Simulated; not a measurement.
Single-point calculation of B$_{3}$P$_{3}$C (part 1 of 3)

The run: single-point calculation of B$_{3}$P$_{3}$C (slab, 7 atoms in the cell). Method and program: DFT r2SCAN, scalar-relativistic, plane waves, PAW, spin-polarised.

The structure derives from an entry of the Crystallography Open Database. It belongs to a series of runs on one base structure; here: C lifted by +0.70 A from its best place. Figures and captions count atoms from 1; the log counts them from 0 in places.

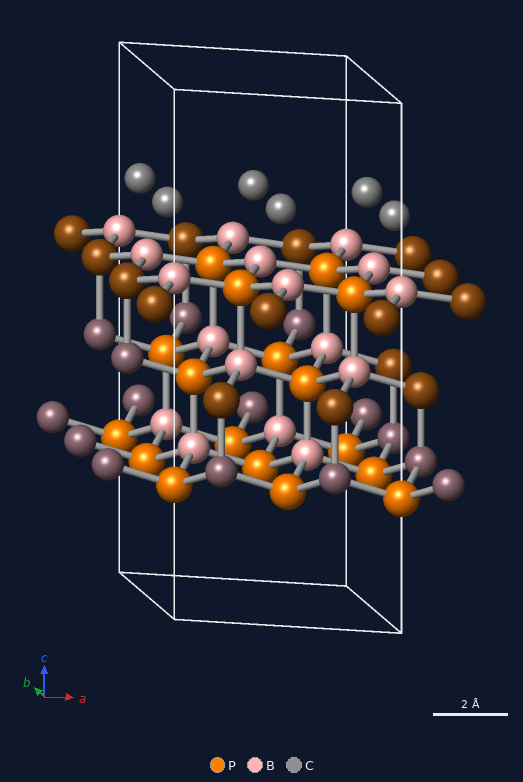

Fig. 1: The structure (ball-and-stick view of the 2 × 2 repeat of the cell, with the vacuum cut short, seen slightly off an axis; neighbours outside the cell are drawn fainter). An atom can appear more than once, as a periodic image.

### Summary

| quantity | value |
| --- | --- |
| outcome | converged |
| electrons treated | 28 |
| free energy | −2993.1952 eV |
| work function, top face | 6.59 eV |
| work function, bottom face | 5.54 eV |
| Fermi energy | −0.743 eV |
| gap on the k-point mesh | none (metallic) |
| net moment of the cell | 0.51 μB |
| integrated absolute moment | 1.69 μB |
| work function (upper face) | 6.59 eV |
| largest force (length of the vector) | 3.139 eV/Å |
| hardware | 2 threads of Intel Xeon (Sapphire Rapids), 32 GiB of memory available, shared host |
| wall time | 85 s (CPU time 2.8 min) |
| peak memory | 1.1 GiB |

### Notes

The electronic state found may not be the lowest one. The program warns: the state was not tested for a lower one; the exchange-correlation potential is rough where the density is thin.

### The input
```yaml
crystal:
  lattice:
    - [3.2078136916, 0.0, 0.0]
    - [-1.6039068458, 2.7780481475, 0.0]
    - [0.0, 0.0, 24.8931300507]
  atoms:
    - { symbol: P, position: [0.0, 0.0, 0.3414596711] }
    - { symbol: B, position: [0.3333333333, 0.6666666667, 0.367763805] }
    - { symbol: P, position: [0.3333333333, 0.6666666667, 0.446676207] }
    - { symbol: B, position: [0.6666666667, 0.3333333333, 0.4712547945] }
    - { symbol: P, position: [0.6666666667, 0.3333333333, 0.5568916486] }
    - { symbol: B, position: [0.0, 0.0, 0.5711446438] }
    - { symbol: C, position: [0.0, 0.25, 0.6492494382], spin: 2.0 }
basis:
  ecutwfc: 500
kpoints:
  mp_grid: { grid: [9, 9, 1] }
hamiltonian:
  xc: r2scan
scf:
  occupations: { method: gaussian, width: 0.05 }
output:
  forces: true
  stress: true
  eigenvalues: true
  populations: true
  write_density: true
  write_potential: true
  elf: true
  volumetric_format: npy
magnetization:
  spin_polarized: true
efield:
  axis: 3
  dipole_correction: true
  ramp_width: 0.04
```

Launch command:
```bash
dft run input.yaml --threads 2 --pin off --max-ram 5120MiB --backend cpu --events-out ev --progress --plain --runs-dir out
```

### What the program printed
```
Engine: dft, x86_64-unknown-linux-gnu
Pseudopotentials: kind: paw
Pseudopotential: P, paw, valence charge 5, recommended cutoff 500 eV (meta_gga), P.paw
Pseudopotential: B, paw, valence charge 3, recommended cutoff 500 eV (meta_gga), B.paw
Pseudopotential: C, paw, valence charge 4, recommended cutoff 500 eV (meta_gga), C.paw
Functional definition: r2SCAN
  parameter k0 = 0.174
  parameter k1 = 0.065
  parameter a1 = 4.9479
  exchange = r2scan_x(k0 = k0, k1 = k1, a1 = a1)
  correlation = r2scan_c
Crystal: 7 atoms, lattice volume = 221.834 Å³
Basis set: ecut = 500 eV, 5605 PW (Γ), exchange–correlation on 96×96×768 points (64 copies of the dense FFT grid, shifted against one another)
Bands: 22, of which v1, the nominal top of the filled ones, is band 14 counted from 1 (13 counted from 0)
Symmetry: 1 space group operations
k-points: 41 of 81 (time reversal used)
Non-local potential: P, projectors of the file, l = 0: 2, l = 1: 2, l = 2: 2
Non-local potential: B, projectors of the file, l = 0: 2, l = 1: 2, l = 2: 1
Non-local potential: C, projectors of the file, l = 0: 2, l = 1: 2, l = 2: 1
PAW form: soft (Blöchl's): semilocal exchange-correlation on the pseudo side does not see the compensation charge
PAW frozen core: P, regenerated for the run's functional (the file was generated under x = pbe(κ = 0.804, μ = 0.2195149727645171), c = pbe(β = 0.06672455060314922))
PAW frozen core: B, regenerated for the run's functional (the file was generated under x = pbe(κ = 0.804, μ = 0.2195149727645171), c = pbe(β = 0.06672455060314922))
PAW frozen core: C, regenerated for the run's functional (the file was generated under x = pbe(κ = 0.804, μ = 0.2195149727645171), c = pbe(β = 0.06672455060314922))
PAW one-centre angular grid: P, 302 points (default); XC on 160 Gauss nodes
PAW one-centre angular grid: B, 302 points (default); XC on 160 Gauss nodes
PAW one-centre angular grid: C, 302 points (default); XC on 239 of its mesh's 2573 points in the sphere
Initial density: superposition of atomic densities (neutral atoms: chi_scale 0, normalization atom)
Starting moments: Σ|m| = 2 μB on 1 of 7 sites
Initial wavefunctions: pseudopotential atomic-orbital guess
Functional: x = r2scan, c = r2scan; τ floored in thin density (d = 2e-4 eV/Å³)
```
